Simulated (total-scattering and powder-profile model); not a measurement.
# Pair distribution function of EuZn₂P₂

EuZn₂P₂ (space group P3̄m1, No. 164), a = 4.064 Å and c = 6.911 Å (computed by DFT). G(r) = 4πr(ρ(r) − ρ₀) was simulated for X-rays from the atoms' positions and thermal motion, cut at Q = 25 Å⁻¹ as a measurement would be.

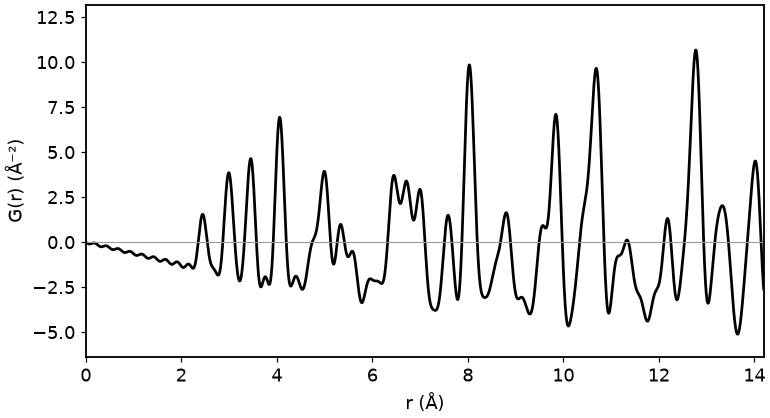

Zn–P pairs make the first peak, at 2.45 Å. In the structure Zn has four P neighbours at 2.44 to 2.51 Å. Next come Zn–Zn pairs at 2.99 Å and Eu–P pairs at 3.00 Å. Below the first distance there are no pairs, so G(r) falls along −4πρ₀r, here with ρ₀ = 0.051 atoms/Å³; the ripples on that line and between the peaks come from the cut at Q = 25 Å⁻¹. With X-rays a pair counts by the product of its electrons: Eu–Eu weighs 18 times as much as P–P.
